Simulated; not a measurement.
**Single-point calculation of ZnGa$_{35}$N$_{36}$ (charge −1) (part 1 of 2)**

System: ZnGa$_{35}$N$_{36}$ (defect cell, 72 atoms in the cell, total charge −1).
Method: DFT, PBE, plane waves, PAW, no spin polarisation.

The structure derives from a Materials Project entry.

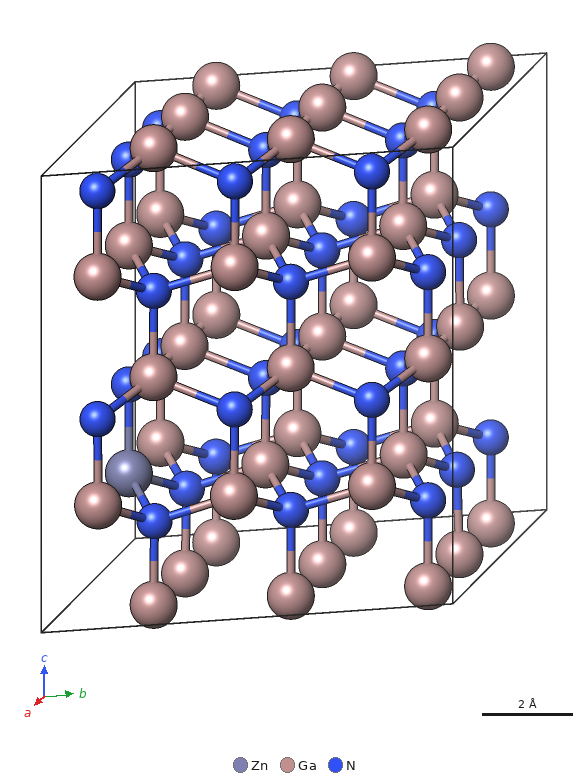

Fig. 1: The structure as given in the input (ball-and-stick view of the cell of the calculation, seen slightly off an axis). Near neighbours in the crystal (not all of them lie inside the picture): Zn has 4 N at 2.03 to 2.04 Å; Ga has 4 N at 1.93 to 1.99 Å; N has 3 Ga at 1.93 to 1.94 Å and 1 Zn at 2.03 to 2.04 Å; N has 4 Ga at 1.96 to 1.99 Å.

**Input**
```yaml
crystal:
  lattice:
    - [-4.8275562052, -8.3615726238, 0.0]
    - [9.6551124103, 0.0, 0.0]
    - [0.0, 0.0, 10.4863367579]
  atoms:
    - { symbol: Zn, position: [0.555819999, 0.1115429529, 0.2505007416] }
    - { symbol: Ga, position: [0.5557853535, 0.1115359213, 0.7494690721] }
    - { symbol: Ga, position: [0.5544451579, 0.4426808617, 0.2487755963] }
    - { symbol: Ga, position: [0.5556829046, 0.4448935165, 0.7497170758] }
    - { symbol: Ga, position: [0.2246622081, 0.1129164184, 0.2487338441] }
    - { symbol: Ga, position: [0.2224577723, 0.1116579727, 0.7496970444] }
    - { symbol: Ga, position: [0.5544518847, 0.7790092171, 0.2487306829] }
    - { symbol: Ga, position: [0.5556739361, 0.7780996059, 0.7497050404] }
    - { symbol: Ga, position: [0.2224559871, 0.4448781473, 0.2485598613] }
    - { symbol: Ga, position: [0.2224623215, 0.4448716941, 0.7495690639] }
    - { symbol: Ga, position: [0.8883150685, 0.1128678969, 0.2487092205] }
    - { symbol: Ga, position: [0.8892497409, 0.1116664128, 0.7496922002] }
    - { symbol: Ga, position: [0.2246106438, 0.7790374436, 0.2487320516] }
    - { symbol: Ga, position: [0.2224639221, 0.7780752178, 0.7497082972] }
    - { symbol: Ga, position: [0.8883019718, 0.4426932535, 0.2487458494] }
    - { symbol: Ga, position: [0.8892552292, 0.4448742858, 0.7497152645] }
    - { symbol: Ga, position: [0.8891347227, 0.7782285391, 0.2492162567] }
    - { symbol: Ga, position: [0.8891393751, 0.7782353071, 0.749409174] }
    - { symbol: Ga, position: [0.4456120446, 0.8911319428, 0.4995339368] }
    - { symbol: Ga, position: [0.4446787989, 0.8893470664, 1.0012840719] }
    - { symbol: Ga, position: [0.445605163, 0.2216810383, 0.4995962069] }
    - { symbol: Ga, position: [0.4446809468, 0.2226765376, 1.0012948355] }
    - { symbol: Ga, position: [0.111808044, 0.8895446989, 0.4988477666] }
    - { symbol: Ga, position: [0.1115890866, 0.8894446932, 0.9998782672] }
    - { symbol: Ga, position: [0.4449057897, 0.5560570104, 0.4988863478] }
    - { symbol: Ga, position: [0.4450795912, 0.5562036641, 1.0003585649] }
    - { symbol: Ga, position: [0.1112455404, 0.222414149, 0.498839972] }
    - { symbol: Ga, position: [0.111147042, 0.2222625054, 1.0003575106] }
    - { symbol: Ga, position: [0.7778028624, 0.8895474551, 0.4988460194] }
    - { symbol: Ga, position: [0.7778989039, 0.8894299383, 0.9998644356] }
    - { symbol: Ga, position: [0.111201751, 0.556050998, 0.498878222] }
    - { symbol: Ga, position: [0.1111468166, 0.5561734774, 1.0003566142] }
    - { symbol: Ga, position: [0.7761420233, 0.2216793719, 0.4995656649] }
    - { symbol: Ga, position: [0.7780103724, 0.2226484619, 1.0012795929] }
    - { symbol: Ga, position: [0.777799968, 0.5555375832, 0.4988758559] }
    - { symbol: Ga, position: [0.7779226251, 0.5557781777, 0.9998855703] }
    - { symbol: "N", position: [0.5557882444, 0.1115422162, 0.44521114] }
    - { symbol: "N", position: [0.5557987598, 0.111552791, 0.9374946383] }
    - { symbol: "N", position: [0.5556790781, 0.4448025422, 0.4379902913] }
    - { symbol: "N", position: [0.5561759214, 0.4454739473, 0.9374020744] }
    - { symbol: "N", position: [0.2225339919, 0.1116613698, 0.4379683041] }
    - { symbol: "N", position: [0.2218778531, 0.1111721246, 0.937380898] }
    - { symbol: "N", position: [0.5556827602, 0.7781355559, 0.437971462] }
    - { symbol: "N", position: [0.5561629638, 0.7780134296, 0.9373912721] }
    - { symbol: "N", position: [0.2224703692, 0.4448836076, 0.4375426738] }
    - { symbol: "N", position: [0.2224665048, 0.4448769708, 0.9379590602] }
    - { symbol: "N", position: [0.889191835, 0.1116701995, 0.437961446] }
    - { symbol: "N", position: [0.8893411475, 0.1111700427, 0.9373778729] }
    - { symbol: "N", position: [0.2225219531, 0.7781410277, 0.4379754731] }
    - { symbol: "N", position: [0.2218850781, 0.7780007874, 0.9373966417] }
    - { symbol: "N", position: [0.8891699779, 0.4448059641, 0.4379737906] }
    - { symbol: "N", position: [0.8893457235, 0.4454635373, 0.9373946779] }
    - { symbol: "N", position: [0.8891293488, 0.77820116, 0.4378225179] }
    - { symbol: "N", position: [0.8891381308, 0.7782212184, 0.9377872206] }
    - { symbol: "N", position: [0.4411655168, 0.882271369, 0.1857833703] }
    - { symbol: "N", position: [0.4441926738, 0.8883467526, 0.6889381789] }
    - { symbol: "N", position: [0.4411861337, 0.2261445548, 0.1857670667] }
    - { symbol: "N", position: [0.4441978353, 0.2231578081, 0.6889532159] }
    - { symbol: "N", position: [0.1112365448, 0.8892649858, 0.1880176972] }
    - { symbol: "N", position: [0.1112685485, 0.8892665208, 0.6875418822] }
    - { symbol: "N", position: [0.4450954985, 0.5561669913, 0.188172957] }
    - { symbol: "N", position: [0.4445521041, 0.5559303622, 0.68758258] }
    - { symbol: "N", position: [0.1111617586, 0.2222385403, 0.1881716305] }
    - { symbol: "N", position: [0.1114175685, 0.2227899955, 0.6875567887] }
    - { symbol: "N", position: [0.7780687379, 0.8892509508, 0.1880071798] }
    - { symbol: "N", position: [0.7780576188, 0.8892775066, 0.6875355087] }
    - { symbol: "N", position: [0.1111406904, 0.556192758, 0.1881737503] }
    - { symbol: "N", position: [0.1114207015, 0.5559155805, 0.6875698099] }
    - { symbol: "N", position: [0.7850670046, 0.2261637779, 0.1857655701] }
    - { symbol: "N", position: [0.7789931149, 0.2231479157, 0.6889426227] }
    - { symbol: "N", position: [0.7780674986, 0.5560900715, 0.1880175991] }
    - { symbol: "N", position: [0.7780700584, 0.5560810929, 0.6875695317] }
  host:
    lattice:
      - [3.2183708034, 0.0, 0.0]
      - [-1.6091854017, 2.7871908746, 0.0]
      - [0.0, 0.0, 5.243168379]
    atoms:
      - { symbol: Ga, position: [0.6666666667, 0.3333333333, 0.4991348589] }
      - { symbol: Ga, position: [0.3333333333, 0.6666666667, 0.9991348589] }
      - { symbol: "N", position: [0.6666666667, 0.3333333333, 0.8758651411] }
      - { symbol: "N", position: [0.3333333333, 0.6666666667, 0.3758651411] }
total_charge: -1
basis:
  ecutwfc: 420
  xc_grid: 2
kpoints:
  mp_grid: { grid: [2, 2, 2], shift: [0.0, 0.0, 0.0] }
hamiltonian:
  xc: pbe
scf:
  occupations: { method: gaussian, width: 0.01 }
output:
  forces: true
  eigenvalues: true
```

Machine: 8 threads of Intel Xeon @ 2.50GHz (Skylake/Cascade Lake), 189 GiB of memory available, shared host.

Command:
```bash
dft run input.yaml --threads 8 --pin off --max-ram 20480MiB --backend cpu --events-out ev --progress --plain --runs-dir out
```

**The program's output**
```
Engine: dft, x86_64-unknown-linux-gnu
Pseudopotentials: kind: paw
Pseudopotential: Zn, paw, valence charge 12, recommended cutoff 420 eV (normal), Zn.paw
Pseudopotential: Ga, paw, valence charge 13, recommended cutoff 420 eV (normal), Ga.paw
Pseudopotential: N, paw, valence charge 5, recommended cutoff 420 eV (normal), N.paw
Functional definition: PBE
  parameter kappa = 0.804
  parameter beta = 0.06672455060314922
  exchange = pbe_x(kappa = kappa, mu = beta*pi^2/3)
  correlation = pbe_c(beta = beta)
Crystal: 72 atoms, lattice volume = 846.582 Å³
Basis set: ecut = 420 eV, 16529 PW (Γ), exchange–correlation on 144×144×144 points (8 copies of the dense FFT grid, shifted against one another)
Bands: 396, of which v1, the nominal top of the filled ones, is band 324 counted from 1 (323 counted from 0)
Symmetry: 1 space group operations
Space group: P1 (ITA 1), of the structure as read, at distance tolerance 9.5e-5 Å
k-points: 8
Non-local potential: Zn, projectors of the file, l = 0: 2, l = 1: 2, l = 2: 3, l = 3: 1
Non-local potential: Ga, projectors of the file, l = 0: 2, l = 1: 2, l = 2: 3, l = 3: 1
Non-local potential: N, projectors of the file, l = 0: 2, l = 1: 2, l = 2: 1
PAW form: soft (Blöchl's): semilocal exchange-correlation on the pseudo side does not see the compensation charge
PAW one-centre angular grid: Zn, 590 points (default); XC on 64 Gauss nodes
PAW one-centre angular grid: Ga, 590 points (default); XC on 64 Gauss nodes
PAW one-centre angular grid: N, 110 points (default); XC on 64 Gauss nodes
Initial density: superposition of atomic densities (neutral atoms scaled as one to the charged cell's electrons: chi_scale 0, normalization atom), corrected by the library's trained network
Initial wavefunctions: pseudopotential atomic-orbital guess
Functional: x = pbe(κ = 0.804, μ = 0.2195149727645171), c = pbe(β = 0.06672455060314922)
SCF iter   1: F=—  HF=-149569.449332 eV  |F-HF|=—  |Δ(HF+E_count)|=         —  Δρ=7.00e-3  dr2=2.27e-1  ethr=1.77e-3  ⟨swp⟩=6.0  Hψ=11362  notcnv=0  defer=92
preconditioner: auto → Resta (q_TF=auto, 2.609 Å⁻¹)  ε∞=5.1  [insulator: Δε(μ)=1.514 eV  Ē_g=16.135 eV  σ=0.010 eV  W_gap=1.00  n_scr=242 (ndim 8)  ℏωp=32.5 eV  f_vac=0.010  D(μ)=0.00/eV (n_scr^D=0)  ε∞_Penn≈5.1]
SCF iter   2: F=—  HF=-149569.369758 eV  |F-HF|=—  |Δ(HF+E_count)|=   7.96e-2  Δρ=2.26e-3  dr2=3.07e-2  ethr=3.50e-5  ⟨swp⟩=2.0  Hψ=5993  notcnv=0  defer=535
SCF iter   3: F=—  HF=-149569.355725 eV  |F-HF|=—  |Δ(HF+E_count)|=   1.40e-2  Δρ=1.04e-3  dr2=8.66e-3  ethr=4.74e-6  ⟨swp⟩=2.0  Hψ=5245  notcnv=0  defer=367
automatic band count: iteration 3 solves 375 bands in place of 396: the levels show a gap, and the empty bands left out lie too high to hold charge; the band table lists the bands solved (type scf.n_extra_bands for more)
SCF iter   4: F=—  HF=-149569.354590 eV  |F-HF|=—  |Δ(HF+E_count)|=   1.14e-3  Δρ=3.76e-4  dr2=7.66e-4  ethr=1.34e-6  ⟨swp⟩=2.2  Hψ=5199  notcnv=0  defer=367
SCF iter   5: F=—  HF=-149569.355575 eV  |F-HF|=—  |Δ(HF+E_count)|=   9.85e-4  Δρ=2.99e-4  dr2=3.75e-4  ethr=1.18e-7  ⟨swp⟩=3.0  Hψ=5269  notcnv=0  defer=367
SCF iter   6: F=—  HF=-149569.355414 eV  |F-HF|=—  |Δ(HF+E_count)|=   1.60e-4  Δρ=4.56e-5  dr2=1.35e-5  ethr=5.79e-8  ⟨swp⟩=3.4  Hψ=5422  notcnv=0  defer=367
SCF iter   7: F=—  HF=-149569.355583 eV  |F-HF|=—  |Δ(HF+E_count)|=   1.68e-4  Δρ=1.90e-5  dr2=3.11e-6  ethr=2.08e-9  ⟨swp⟩=2.0  Hψ=5037  notcnv=0  defer=367
SCF iter   8: F=—  HF=-149569.355586 eV  |F-HF|=—  |Δ(HF+E_count)|=   3.16e-6  Δρ=9.87e-6  dr2=8.88e-7  ethr=4.80e-10  ⟨swp⟩=2.0  Hψ=5225  notcnv=0  defer=367
SCF iter   9: F=-149569.355586 eV  HF=-149569.355586 eV  |F-HF|=3.56e-8  |Δ(HF+E_count)|=   3.04e-8  Δρ=2.14e-6  dr2=2.76e-8  ethr=1.54e-11  ⟨swp⟩=7.2  Hψ=13334  notcnv=0
SCF 1 converged in 9 iterations: F = -149569.355586 eV  dr2 = 2.76e-8
  greatest PAW one-centre occupation: 0.995 electrons in one spin orbital (limit 2), on the Ga atom at site 4 (counted from 0), in its partial waves of l = 2
SCF converged after 9 iterations
Free energy (F): -149569.355586 eV
Harris-Foulkes:  -149569.355586 eV  (|F-HF|=3.56e-8)
Internal energy: -149569.355586 eV  (E = F + TS)
E sigma→0 (E₀):  -149569.355586 eV
Fermi energy:    10.196880 eV
--- Per-component energies (eV) ---
  E_band       = -370.634414
  E_kinetic    = 8891.080792
  E_local      = -70996.959642  (includes V_loc(G=0)·N_el)
  E_nonlocal   = 17265.494933
  E_hartree    = 32511.311143
  E_xc         = -4702.211338
  E_vxc        = -4818.958763  (∫ρ·V_xc dr)
  E_paw        = -76171.975342  (= ΣΔE_a)
  E_vpaw       = -15733.919096  (= ΣTr[D̂ρ^β])
  E_aug_tail   = 0.002394  (compensation charges beyond the density's cutoff)
  E_ewald      = -56366.098527
  E_smearing   = -0.000000  (= −TS)
  E_closure    = -0.000000  (closes the sum)
  E_deformation_potential = -17.404091  (in the stress; not in F)
  Σ components = -149569.355586   (vs F -149569.355586, Δ=0.00e0)
--- Forces (eV/Å), atoms counted from 1 ---
  atom   1  Zn    -0.00128244     0.00076281    -0.01132183
  atom   2  Ga     0.00058559    -0.00074273     0.00793960
  atom   3  Ga     0.00337843    -0.00410419    -0.00767324
  atom   4  Ga    -0.00106343     0.00039494     0.01039136
  atom   5  Ga    -0.00478599     0.00540661    -0.00323137
  atom   6  Ga     0.00057237    -0.00036934     0.01012740
  atom   7  Ga    -0.00199184    -0.00131563    -0.00264696
  atom   8  Ga     0.00059251     0.00039674     0.00954353
  atom   9  Ga     0.00047419    -0.00132902    -0.01121564
  atom  10  Ga    -0.00033476     0.00016980     0.00972090
  atom  11  Ga    -0.00203217    -0.00027157    -0.00075201
  atom  12  Ga     0.00059238    -0.00010590     0.00988978
  atom  13  Ga    -0.00133206     0.00144937    -0.00177018
  atom  14  Ga     0.00117736    -0.00073816     0.00905749
  atom  15  Ga     0.00554333    -0.00081442    -0.00434901
  atom  16  Ga     0.00013023     0.00059088     0.00907978
  atom  17  Ga    -0.00428340     0.00127728    -0.01422904
  atom  18  Ga    -0.00216530     0.00033495     0.01141748
  atom  19  Ga    -0.00473712     0.00555802    -0.00052235
  atom  20  Ga    -0.00229342    -0.00099078    -0.00306011
  atom  21  Ga     0.01384366     0.00416053    -0.00531103
  atom  22  Ga    -0.00186289    -0.00108146    -0.00819229
  atom  23  Ga    -0.00155054    -0.00304500    -0.00906553
  atom  24  Ga    -0.00004082     0.00368805     0.00477233
  atom  25  Ga     0.00451389    -0.00070119    -0.00822015
  atom  26  Ga    -0.00183034    -0.00167868     0.00662458
  atom  27  Ga     0.00256723     0.00013967    -0.00408707
  atom  28  Ga    -0.00208778    -0.00047071     0.00487723
  atom  29  Ga     0.00256406     0.00238335    -0.00954475
  atom  30  Ga    -0.00217748    -0.00184830     0.00541189
  atom  31  Ga     0.00377668    -0.00342871    -0.00878802
  atom  32  Ga     0.00182710    -0.00075221     0.00704086
  atom  33  Ga     0.00480041    -0.01212189    -0.00349170
  atom  34  Ga     0.00031834    -0.00072112    -0.00535472
  atom  35  Ga    -0.00312972     0.00225759    -0.01010037
  atom  36  Ga     0.00203124     0.00030350     0.00495774
  atom  37  N     -0.00512472     0.00030280     0.00181293
  atom  38  N      0.00145849     0.00099474     0.00928635
  atom  39  N     -0.00580928     0.00106551     0.00738579
  atom  40  N      0.00163362     0.00006878    -0.00738886
  atom  41  N     -0.00187368    -0.00310378     0.00588708
  atom  42  N      0.00146073     0.00053789    -0.00532465
  atom  43  N      0.00089120     0.00028366     0.00575670
  atom  44  N     -0.00125184     0.00000114    -0.00683336
  atom  45  N     -0.00217559     0.00112600     0.01018711
  atom  46  N      0.00024893     0.00063640    -0.00846432
  atom  47  N     -0.00064133     0.00274892     0.00476286
  atom  48  N     -0.00009679    -0.00065971    -0.00562278
  atom  49  N     -0.00040759    -0.00112334     0.00560034
  atom  50  N     -0.00074717     0.00221183    -0.00736689
  atom  51  N     -0.00468422     0.00334988     0.00726582
  atom  52  N      0.00008655    -0.00019749    -0.00673908
  atom  53  N      0.00092046    -0.00057966     0.00966093
  atom  54  N     -0.00004951    -0.00008958    -0.00853215
  atom  55  N     -0.00125665     0.00133685    -0.00201057
  atom  56  N      0.00219690    -0.00189714    -0.00428366
  atom  57  N      0.00517233     0.00099756     0.00179130
  atom  58  N     -0.00425113    -0.00164442    -0.00230619
  atom  59  N      0.00234785    -0.00328791     0.00415768
  atom  60  N      0.00134876    -0.00045821    -0.00229884
  atom  61  N      0.00054850     0.00091123     0.00342338
  atom  62  N     -0.00100614    -0.00042275    -0.00170555
  atom  63  N      0.00172300     0.00047045     0.00232513
  atom  64  N     -0.00119691     0.00000094    -0.00177626
  atom  65  N      0.00282467     0.00095129     0.00399287
  atom  66  N      0.00075086    -0.00026986    -0.00168608
  atom  67  N     -0.00108347    -0.00010160     0.00235169
  atom  68  N     -0.00013705     0.00096555    -0.00019162
  atom  69  N     -0.00015906    -0.00212833    -0.00053640
  atom  70  N     -0.00094073     0.00399916    -0.00286622
  atom  71  N     -0.00142226     0.00034487     0.00637435
```

Timing: the run behind this (72 atoms in its input) took 65 s on 8 threads of Intel Xeon at 2.5 GHz (Skylake/Cascade Lake). The machine was shared, and the program was a development build.
